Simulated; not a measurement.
# C2H9GaGeO: single points with varied inputs, part 2 of 2

Gaussian basis; the settings change from run to run. The steps go on from the part before.

### Step 7. revPBE0/aug-cc-pVTZ

Set apart from the defaults: charge +1, multiplicity 2, coordinates scaled by 1.25, D3(BJ) with three-body dispersion.

Input file in.yaml:

```yaml
crystal:
  periodic: [false, false, false]
  atoms:
    - {symbol: C, position_ang: [-1.861359, 1.471870, 0.380614]}
    - {symbol: Ga, position_ang: [0.217345, 0.229633, 0.788272]}
    - {symbol: C, position_ang: [1.673891, 0.168601, 2.753325]}
    - {symbol: O, position_ang: [0.946529, -1.081402, -0.884539]}
    - {symbol: Ge, position_ang: [0.156729, -1.506076, -2.895602]}
    - {symbol: H, position_ang: [-2.211781, 2.240802, 1.450750]}
    - {symbol: H, position_ang: [-1.721948, 2.281869, -0.710426]}
    - {symbol: H, position_ang: [-2.883485, 0.606092, 0.113175]}
    - {symbol: H, position_ang: [2.198275, 1.405703, 3.000060]}
    - {symbol: H, position_ang: [0.973725, -0.204654, 3.864986]}
    - {symbol: H, position_ang: [2.695887, -0.710789, 2.556398]}
    - {symbol: H, position_ang: [0.099341, -3.416406, -3.121579]}
    - {symbol: H, position_ang: [1.334355, -0.716498, -4.199421]}
    - {symbol: H, position_ang: [-1.617514, -0.768720, -3.096002]}
basis:
  gaussian: {orbitals: aug-cc-pVTZ}
total_charge: 1
magnetization: {spin_polarized: true, initial_magnetization: 1}
hamiltonian: {xc: {name: revPBE0}, dispersion: d3bjatm}
output: {forces: true}
```

The run is started by

```sh
dft run in.yaml --threads 4 --pin off --events-out ev --progress --plain --max-ram 10444MiB
```

Log, cut to the lines that bear on the results:

```text
Functional definition: revPBE0
  name "revPBE0"
  cite "Zhang & Yang, Phys. Rev. Lett. 80, 890 (1998) doi:10.1103/PhysRevLett.80.890"
  cite "Adamo & Barone, J. Chem. Phys. 110, 6158 (1999) doi:10.1063/1.478522"
  cite "Perdew, Burke & Ernzerhof, Phys. Rev. Lett. 77, 3865 (1996) doi:10.1103/PhysRevLett.77.3865"
[...]
2169 factors; their error is unknown
[...]
mean field -113140.14648716 eV, -4157.8236942576 hartree, gradient 6.5e-7 eV, S^2 0.759125; 7 other end points of the search recorded, 0 dependent functions left out
[...]
reference -113140.14656845 eV, -4157.8236972447 hartree; 46, 45 occupied and 417, 418 virtual orbitals, 2169 factors
Total energy: -113140.73254041 eV, -4157.8452313173 hartree
Atom 0 at    -1.861359     1.471870     0.380614 Å, force    -2.237339     1.099521    -0.926354 eV/Å
[...]
Atom 4 at     0.156729    -1.506076    -2.895602 Å, force    -0.557042    -0.348088    -1.352370 eV/Å
Atom 5 at    -2.211781     2.240802     1.450750 Å, force     1.403763    -2.639992    -3.391937 eV/Å
Atom 6 at    -1.721948     2.281869    -0.710426 Å, force    -0.307476    -2.674064     3.561198 eV/Å
Atom 7 at    -2.883485     0.606092     0.113175 Å, force     3.427077     2.710457     0.914752 eV/Å
Atom 8 at     2.198275     1.405703     3.000060 Å, force    -1.828643    -3.970993    -1.049383 eV/Å
Atom 9 at     0.973725    -0.204654     3.864986 Å, force     2.074146     1.166496    -3.819426 eV/Å
Atom 10 at     2.695887    -0.710789     2.556398 Å, force    -3.431418     2.887843     0.546842 eV/Å
Atom 11 at     0.099341    -3.416406    -3.121579 Å, force     0.219228     2.888489     0.670712 eV/Å
Atom 12 at     1.334355    -0.716498    -4.199421 Å, force    -1.577752    -1.070696     2.263145 eV/Å
Atom 13 at    -1.617514    -0.768720    -3.096002 Å, force     2.718641    -0.998634     0.618253 eV/Å
Dipole moment:    -0.104064     0.052699    -0.058094 e Å
```

Run time: 3.9 min. Hardware: 4 threads of Arm Neoverse V1, shared host; peak memory 4.5 GiB.

Largest force 4.522 eV/Å, ⟨S²⟩ 0.759.

### Step 8. B97M-V/def2-TZVP

Options: high accuracy.

Input file in.yaml:

```yaml
crystal:
  periodic: [false, false, false]
  atoms:
    - {symbol: C, position_ang: [-1.489087, 1.177496, 0.304492]}
    - {symbol: Ga, position_ang: [0.173876, 0.183707, 0.630618]}
    - {symbol: C, position_ang: [1.339112, 0.134881, 2.202660]}
    - {symbol: O, position_ang: [0.757223, -0.865122, -0.707631]}
    - {symbol: Ge, position_ang: [0.125383, -1.204861, -2.316482]}
    - {symbol: H, position_ang: [-1.769425, 1.792642, 1.160600]}
    - {symbol: H, position_ang: [-1.377559, 1.825495, -0.568341]}
    - {symbol: H, position_ang: [-2.306788, 0.484874, 0.090540]}
    - {symbol: H, position_ang: [1.758620, 1.124563, 2.400048]}
    - {symbol: H, position_ang: [0.778980, -0.163723, 3.091989]}
    - {symbol: H, position_ang: [2.156709, -0.568631, 2.045118]}
    - {symbol: H, position_ang: [0.079473, -2.733125, -2.497263]}
    - {symbol: H, position_ang: [1.067484, -0.573198, -3.359537]}
    - {symbol: H, position_ang: [-1.294012, -0.614976, -2.476801]}
basis:
  gaussian: {orbitals: def2-TZVP}
hamiltonian: {xc: {name: B97M-V}}
accuracy: high
```

Same command.

Log, cut to the lines that bear on the results:

```text
Functional definition: B97M-V
  name "B97M-V"
  cite "Mardirossian & Head-Gordon, J. Chem. Phys. 142, 074111 (2015) doi:10.1063/1.4907719"
  cite "Becke, J. Chem. Phys. 107, 8554 (1997) doi:10.1063/1.475007"
  cite "Vydrov & Van Voorhis, J. Chem. Phys. 133, 244103 (2010) doi:10.1063/1.3521275"
  # Of w^i u^j: cxij and so on, Table III.
[...]
  gx(w, u) = cx00 + cx01*u + cx02*u^2 + (cx10 + cx11*u)*w
  gss(w, u) = css00 + css02*u^2 + css10*w + (css32*w^3 + css42*w^4)*u^2
  gos(w, u) = cos00 + cos01*u + cos03*u^3 + cos10*w + cos32*w^3*u^2
[...]
      + integral(e_c_pw_mod_opposite_spin*gos(b97_w_opposite, b97_u_opposite)) + vv10(b, c)
4428 factors; integrals over basis functions are off by at most 4.3e-8 eV
[...]
mean field -113146.24440747 eV, -4158.0477886956 hartree, gradient 6.6e-8 eV, S^2 0.000000; 0 other end points of the search recorded, 0 dependent functions left out
reference -113146.24441531 eV, -4158.0477889836 hartree; 46, 46 occupied and 197, 197 virtual orbitals, 4428 factors
Total energy: -113146.24441531 eV, -4158.0477889836 hartree
```

Wall time 60 s (4 threads of Arm Neoverse V1, shared host); peak memory 1.9 GiB.

### Step 9. LC-wPBE/def2-SVP

Options: a grid of angular degree 47.

Edit in.yaml of step 8 so:

```diff
@@ -18,4 +18,3 @@
 basis:
-  gaussian: {orbitals: def2-TZVP}
-hamiltonian: {xc: {name: B97M-V}}
-accuracy: high
+  gaussian: {orbitals: def2-SVP, final_grid: {core_spheres: 20, valence_spheres: 16, degree: 47}}
+hamiltonian: {xc: {name: LC-wPBE}}
```

Same command.

Log, cut to the lines that bear on the results:

```text
Functional definition: LC-wPBE
  name "LC-wPBE"
  cite "Vydrov & Scuseria, J. Chem. Phys. 125, 234109 (2006) doi:10.1063/1.2409292"
  cite "Heyd & Scuseria, J. Chem. Phys. 120, 7274 (2004) doi:10.1063/1.1668634"
  cite "Ernzerhof & Perdew, J. Chem. Phys. 109, 3313 (1998) doi:10.1063/1.476928"
  cite "Perdew, Burke & Ernzerhof, Phys. Rev. Lett. 77, 3865 (1996) doi:10.1103/PhysRevLett.77.3865"
  parent pbe
[...]
1687 factors; their error is unknown
500 factors; integrals over basis functions are off by at most 1.5e-5 eV
[...]
mean field -113132.01183429 eV, -4157.5247512783 hartree, gradient 5.1e-5 eV, S^2 0.000000; 0 other end points of the search recorded, 0 dependent functions left out
reference -113132.01183430 eV, -4157.5247512786 hartree; 46, 46 occupied and 105, 105 virtual orbitals, 1687 factors
Total energy: -113132.01183430 eV, -4157.5247512786 hartree
```

Wall time 3.5 s (4 threads of Arm Neoverse V1, shared host).

### Step 10. r2SCAN50/cc-pVDZ

Options: multiplicity 3, atoms shaken by 0.15 Å, D3(BJ) dispersion, high accuracy, the search for lower states set to light.

Input file in.yaml:

```yaml
crystal:
  periodic: [false, false, false]
  atoms:
    - {symbol: C, position_ang: [-1.426281, 1.531335, 0.158728]}
    - {symbol: Ga, position_ang: [0.068963, 0.035521, 0.672452]}
    - {symbol: C, position_ang: [1.430320, 0.127449, 2.349053]}
    - {symbol: O, position_ang: [0.619228, -0.866973, -0.750291]}
    - {symbol: Ge, position_ang: [0.344804, -1.255772, -2.277543]}
    - {symbol: H, position_ang: [-1.943106, 1.756770, 1.040253]}
    - {symbol: H, position_ang: [-1.089797, 1.668276, -0.583167]}
    - {symbol: H, position_ang: [-2.579720, 0.412696, 0.009860]}
    - {symbol: H, position_ang: [1.874255, 0.850956, 2.192848]}
    - {symbol: H, position_ang: [0.731809, -0.405417, 3.082355]}
    - {symbol: H, position_ang: [2.201636, -0.482654, 2.207211]}
    - {symbol: H, position_ang: [-0.044522, -2.742282, -2.396719]}
    - {symbol: H, position_ang: [0.976563, -0.566793, -2.956633]}
    - {symbol: H, position_ang: [-1.299032, -0.724533, -2.447241]}
basis:
  gaussian: {orbitals: cc-pVDZ}
magnetization: {spin_polarized: true, initial_magnetization: 2}
hamiltonian: {xc: {name: r2SCAN50}, dispersion: d3bj}
accuracy: high
scf: {lower_state_search: light}
```

Launched as before.

Log, cut to the lines that bear on the results:

```text
Warning: the engine holds no damping parameters fitted to this dispersion correction and functional, so the run takes those fitted to r2scan50 beside the three-body term, which d3bj leaves out (hamiltonian.dispersion, under Limitations)
Functional definition: r2SCAN50
  name "r2SCAN50"
  cite "Bursch, Neugebauer, Ehlert & Grimme, J. Chem. Phys. 156, 134105 (2022) doi:10.1063/5.0086040"
  cite "Furness, Kaplan, Ning, Perdew & Sun, J. Phys. Chem. Lett. 11, 8208 (2020) doi:10.1021/acs.jpclett.0c02405"
  cite "Furness, Kaplan, Ning, Perdew & Sun, J. Phys. Chem. Lett. 11, 9248 (2020) doi:10.1021/acs.jpclett.0c03077"
  parent r2scan
[...]
3335 factors; integrals over basis functions are off by at most 4.5e-9 eV
[...]
mean field -113142.36475817 eV, -4157.9052142135 hartree, gradient 3.0e-8 eV, S^2 2.093402; 2 other end points of the search recorded, 0 dependent functions left out
reference -113142.36476022 eV, -4157.9052142887 hartree; 47, 45 occupied and 94, 96 virtual orbitals, 3335 factors
Total energy: -113142.47991797 eV, -4157.9094462579 hartree
```

It took 50 s on 4 threads of Arm Neoverse V1, shared host; peak memory 1.5 GiB.

⟨S²⟩ 2.093.

### Step 11. The runs in one table

```
              level  charge  multiplicity  geometry  functions  energy (eV)     time
        RPA/pcseg-2       0             1   relaxed        302  -113094.836     95 s
     PBEsol/pcseg-2       0             1   relaxed        302  -113051.227    6.5 s
      wPBEh/cc-pVDZ      -1             2   relaxed        141  -113143.567     13 s
wB97M-V/def2-mTZVPP       0             1   relaxed        179  -113158.709      8 s
        RPA/cc-pVDZ       1             2   relaxed        141  -113060.365     20 s
revPBE0/aug-cc-pVTZ       1             2    scaled        463  -113140.733  3.9 min
   B97M-V/def2-TZVP       0             1   relaxed        243  -113146.244     60 s
   LC-wPBE/def2-SVP       0             1   relaxed        151  -113132.012    3.5 s
   r2SCAN50/cc-pVDZ       0             3    shaken        141  -113142.480     50 s
```

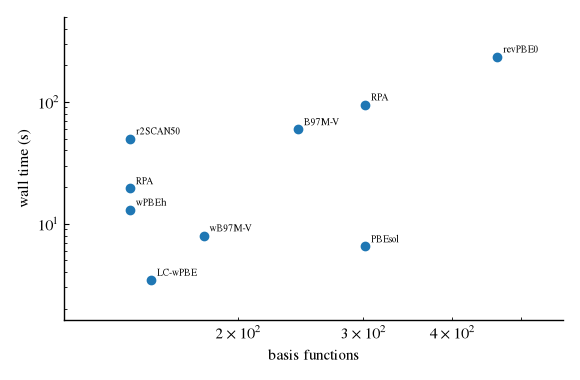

Wall time against the number of basis functions (shared host).

### Step 12. Outcome

This closing draws on all 2 parts.

| quantity | value |
| --- | --- |
| runs | 9 |
| quickest | LC-wPBE/def2-SVP, 3.5 s |
| slowest | revPBE0/aug-cc-pVTZ, 3.9 min |
| spread of total energies, same state and geometry | 107.5 eV |
| dipole, same state and geometry | 1.41 to 1.50 D |

What this shows: revPBE0/aug-cc-pVTZ took 68 times as long as LC-wPBE/def2-SVP. The jobs differ in tasks and options as well as level. Total energies at one charge and spin differ by 107 eV between levels, so only differences within one level mean anything. At the PBE0-D4/def2-TZVP geometry and in the same state, runs without warnings or point charges leave forces up to 0.40 eV/Å (wB97M-V/def2-mTZVPP).
